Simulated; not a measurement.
**W3N4: single-point calculation**

System: W3N4 (Pm-3m, 7 atoms in the cell).
Method: DFT LDA, scalar-relativistic, plane waves, PAW, no spin polarisation.

The structure derives from an entry of the Crystallography Open Database. It belongs to a series of runs on one base structure; here: functional: LDA.

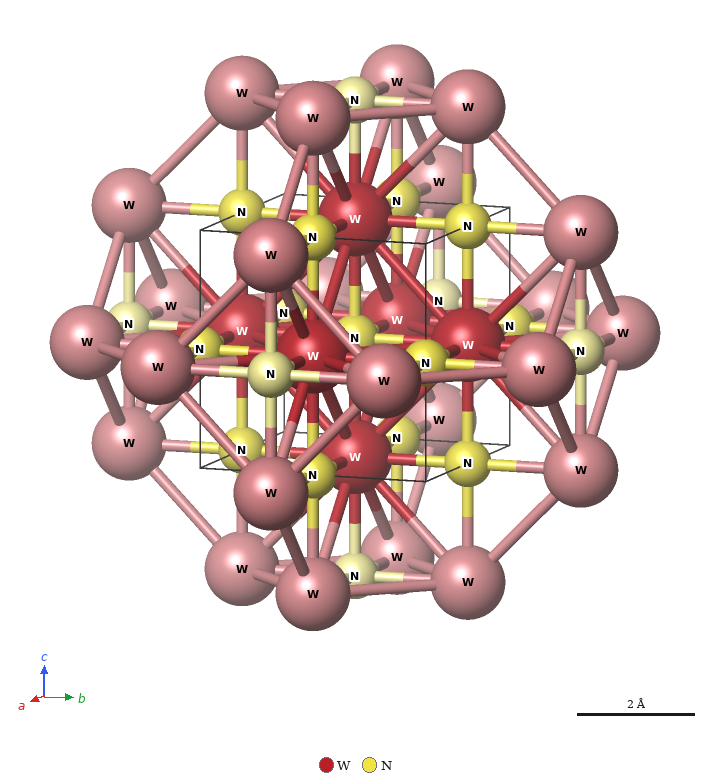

The structure as given in the input (ball-and-stick view of the cell of the calculation, seen slightly off an axis; neighbours outside the cell are drawn fainter). Near neighbours in the crystal (not all of them lie inside the picture): W has 6 N at 2.06 Å and 8 W at 2.91 Å; N has 6 W at 2.06 Å; N has 4 W at 2.06 Å.

### Input
```yaml
crystal:
  lattice:
    - [4.122, 0.0, 0.0]
    - [0.0, 4.122, 0.0]
    - [0.0, 0.0, 4.122]
  atoms:
    - { symbol: W, position: [0.5, 0.5, 0.0] }
    - { symbol: W, position: [0.0, 0.5, 0.5] }
    - { symbol: W, position: [0.5, 0.0, 0.5] }
    - { symbol: "N", position: [0.5, 0.5, 0.5] }
    - { symbol: "N", position: [0.5, 0.0, 0.0] }
    - { symbol: "N", position: [0.0, 0.5, 0.0] }
    - { symbol: "N", position: [0.0, 0.0, 0.5] }
basis:
  ecutwfc: 420
kpoints:
  mp_grid: { grid: [10, 10, 10] }
hamiltonian:
  xc: lda
scf:
  occupations: { method: gaussian, width: 0.1 }
output:
  forces: true
  stress: true
  eigenvalues: true
```

Machine: 2 threads of Intel Xeon @ 2.70GHz, 189 GiB of memory available, shared host.

Run as:
```bash
dft run input.yaml --threads 2 --pin off --max-ram 5120MiB --backend cpu --events-out ev --progress --plain --runs-dir out
```

### The program's output
```
Engine: dft, x86_64-unknown-linux-gnu
Pseudopotentials: kind: paw
Pseudopotential: W, paw, valence charge 14, recommended cutoff 420 eV (normal), W.paw
Pseudopotential: N, paw, valence charge 5, recommended cutoff 420 eV (normal), N.paw
Functional definition: SPW92
  exchange = slater_x
  correlation = pw_c
Crystal: 7 atoms, lattice volume = 70.036 Å³
Basis set: ecut = 420 eV, 1357 PW (Γ)
Bands: 38, of which v1, the nominal top of the filled ones, is band 31 counted from 1 (30 counted from 0)
Symmetry: 48 space group operations
Space group: Pm-3m (ITA 221), of the structure as read, at distance tolerance 4.1e-5 Å
k-points: 56 of 1000
Non-local potential: W, projectors of the file, l = 0: 3, l = 1: 2, l = 2: 2, l = 3: 1
Non-local potential: N, projectors of the file, l = 0: 2, l = 1: 2, l = 2: 1
PAW form: soft (Blöchl's): semilocal exchange-correlation on the pseudo side does not see the compensation charge
PAW frozen core: W, regenerated for the run's functional, and the local potential with it (the file was generated under x = pbe(κ = 0.804, μ = 0.2195149727645171), c = pbe(β = 0.06672455060314922))
PAW frozen core: N, regenerated for the run's functional, and the local potential with it (the file was generated under x = pbe(κ = 0.804, μ = 0.2195149727645171), c = pbe(β = 0.06672455060314922))
PAW one-centre angular grid: W, 590 points (default); XC on 64 Gauss nodes
PAW one-centre angular grid: N, 110 points (default); XC on 64 Gauss nodes
Initial density: superposition of atomic densities (neutral atoms: chi_scale 0, normalization atom), corrected by the library's trained network
Initial wavefunctions: pseudopotential atomic-orbital guess
Functional: x = slater, c = lda
SCF iter   1: F=—  HF=-31887.036125 eV  |F-HF|=—  |Δ(HF+E_count)|=         —  Δρ=1.77e-2  dr2=2.30e-1  ethr=1.77e-3  ⟨swp⟩=7.0  Hψ=9029  notcnv=0
preconditioner: auto → LDOS  [metal: Δε(μ)=0.016 eV  Ē_g=9.536 eV  σ=0.100 eV  W_gap=0.09  n_scr=26 (ndim 8)  ℏωp=27.4 eV  f_vac=0.017  D(μ)=2.53/eV (n_scr^D=18)  β→1.0]
SCF iter   2: F=—  HF=-31887.043773 eV  |F-HF|=—  |Δ(HF+E_count)|=   7.65e-3  Δρ=1.94e-2  dr2=2.84e-1  ethr=3.71e-4  ⟨swp⟩=2.3  Hψ=3948  notcnv=0  defer=54
SCF iter   3: F=—  HF=-31886.986253 eV  |F-HF|=—  |Δ(HF+E_count)|=   5.75e-2  Δρ=2.27e-3  dr2=4.33e-3  ethr=3.71e-4  ⟨swp⟩=2.0  Hψ=3405  notcnv=0  defer=54
SCF iter   4: F=—  HF=-31886.985384 eV  |F-HF|=—  |Δ(HF+E_count)|=   8.69e-4  Δρ=4.60e-4  dr2=1.94e-4  ethr=6.99e-6  ⟨swp⟩=2.0  Hψ=3134  notcnv=0  defer=50
SCF iter   5: F=—  HF=-31886.985329 eV  |F-HF|=—  |Δ(HF+E_count)|=   5.54e-5  Δρ=5.82e-5  dr2=1.14e-6  ethr=3.12e-7  ⟨swp⟩=2.0  Hψ=3173  notcnv=0  defer=50
SCF iter   6: F=—  HF=-31886.985332 eV  |F-HF|=—  |Δ(HF+E_count)|=   3.09e-6  Δρ=1.02e-5  dr2=4.00e-8  ethr=1.61e-10  ⟨swp⟩=11.2  Hψ=11319  notcnv=0
SCF iter   7: F=-31886.985332 eV  HF=-31886.985332 eV  |F-HF|=1.78e-10  |Δ(HF+E_count)|=   5.54e-9  Δρ=1.24e-6  dr2=5.77e-10  ethr=6.45e-11  ⟨swp⟩=2.5  Hψ=7217  notcnv=0
SCF 1 converged in 7 iterations: F = -31886.985332 eV  dr2 = 5.77e-10
  greatest PAW one-centre occupation: 1.000 electrons in one spin orbital (limit 2), on the W atom at site 2 (counted from 0), in its partial waves of l = 0
```

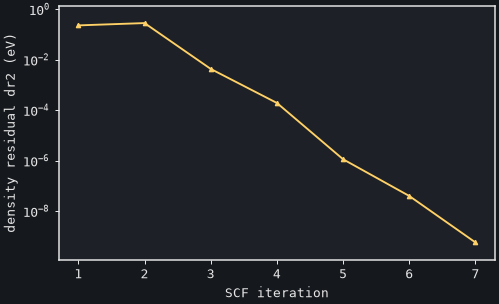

Convergence of the self-consistent field: density residual dr2 against the SCF iteration. The residual falls almost steadily, with no more than small rises.

```
SCF converged after 7 iterations
Free energy (F): -31886.985332 eV
Harris-Foulkes:  -31886.985332 eV  (|F-HF|=1.78e-10)
Internal energy: -31886.972745 eV  (E = F + TS)
E sigma→0 (E₀):  -31886.979038 eV
Entropy (-TS):   -0.012587 eV (-1.798 meV/atom)
Fermi energy:    20.042145 eV
--- Per-component energies (eV) ---
  E_band       = -231.012424
  E_kinetic    = 1895.434332
  E_local      = -2842.808799  (includes V_loc(G=0)·N_el)
  E_nonlocal   = 205.431129
  E_hartree    = 1005.160313
  E_xc         = -1038.316399
  E_vxc        = -1027.515061  (∫ρ·V_xc dr)
  E_paw        = -25402.178979  (= ΣΔE_a)
  E_vpaw       = -471.875796  (= ΣTr[D̂ρ^β])
  E_aug_tail   = 0.000239  (compensation charges beyond the density's cutoff)
  E_ewald      = -5710.864215
  E_core_change = 1.169635  (= ΣΔE_core)
  E_smearing   = -0.012587  (= −TS)
  E_closure    = 0.000000  (closes the sum)
  Σ components = -31886.985332   (vs F -31886.985332, Δ=0.00e0)
--- Forces (eV/Å), atoms counted from 1 ---
  atom   1  W      0.00000000    -0.00000000    -0.00000000
  atom   2  W      0.00000000     0.00000000     0.00000000
  atom   3  W      0.00000000    -0.00000000     0.00000000
  atom   4  N      0.00000000     0.00000000     0.00000000
  atom   5  N     -0.00000000     0.00000000     0.00000000
  atom   6  N      0.00000000    -0.00000000    -0.00000000
  atom   7  N      0.00000000     0.00000000    -0.00000000
  max |Σ_I F_I| component: 1.64e-28 eV/Å
--- Stress (GPa, compression-positive) ---
       10.094034       0.000000       0.000000
        0.000000      10.094034       0.000000
        0.000000       0.000000      10.094034
  P = ⅓ Tr σ = 10.0940 GPa (100.940 kbar)
--- Band table (eV; the first three rows and the last of 56) ---
  k-point 0: bands = ["-55.6040", "-55.5137", "-55.5137", "-20.3712", "-20.3712", "-20.3712", "-19.7710", "-19.7710", "-19.7710", "-19.6259", "-19.6259", "-19.6259", "0.2009", "2.5527", "3.7105", "3.7105", "13.4164", "13.4164", "13.4164", "14.1816", "14.1816", "14.1816", "15.6634", "15.6634", "15.6634", "16.5951", "16.5951", "16.5951", "17.8626", "17.8626", "17.8626", "19.1446", "19.1446", "19.1446", "19.7318", "19.7318", "21.5666", "22.9995"]
  k-point 1: bands = ["-55.6021", "-55.5156", "-55.5137", "-20.3625", "-20.3625", "-20.3582", "-19.7739", "-19.7739", "-19.7732", "-19.6457", "-19.6322", "-19.6322", "0.2878", "2.6228", "3.7166", "3.7975", "13.1072", "13.3448", "13.3448", "14.0343", "14.0343", "14.2138", "15.1436", "15.9006", "15.9006", "16.0545", "16.6746", "16.6746", "17.4948", "17.5354", "17.5354", "19.0594", "19.5824", "19.5824", "19.7805", "20.5002", "21.8764", "22.9216"]
  k-point 2: bands = ["-55.5965", "-55.5213", "-55.5137", "-20.3387", "-20.3387", "-20.3203", "-19.7835", "-19.7835", "-19.7787", "-19.7015", "-19.6482", "-19.6482", "0.5269", "2.8123", "3.7353", "4.0392", "12.3277", "13.1647", "13.1647", "13.7956", "13.7956", "14.0375", "14.3022", "14.9105", "16.1552", "16.1552", "17.0177", "17.0177", "17.0587", "17.1659", "17.1659", "18.8366", "19.8634", "20.3766", "20.3766", "21.7164", "22.3678", "22.6568"]
  k-point 55: bands = ["-55.5436", "-55.5436", "-55.5436", "-20.8517", "-20.1820", "-20.1820", "-20.1820", "-19.7758", "-19.7758", "-19.4980", "-19.4980", "-19.4980", "3.4894", "5.5787", "5.5787", "5.5787", "8.7602", "8.7602", "8.7602", "10.9430", "11.8677", "11.8677", "11.8677", "12.0381", "12.0381", "12.0381", "17.0826", "17.0826", "21.2709", "21.2709", "21.2709", "21.8493", "21.8493", "21.8493", "22.8527", "22.8527", "23.0682", "25.8018"]
```

### Key numbers

| quantity | value |
| --- | --- |
| outcome | converged |
| space group (tolerance 0.01 Å) | Pm-3m (221) |
| electrons treated | 62 |
| free energy | −31886.9853 eV |
| Fermi energy | 20.042 eV |
| gap on the k-point mesh | none (metallic) |
| pressure | 10.09 GPa |
| largest force (length of the vector) | under 0.001 eV/Å |
| wall time | 7.8 s (CPU time 15 s) |
| peak memory | 0.43 GiB |

### Remarks

Spin–orbit coupling is left out, which matters for W. The cell is under a pressure of 10.1 GPa at this level, so it is not at its equilibrium volume.
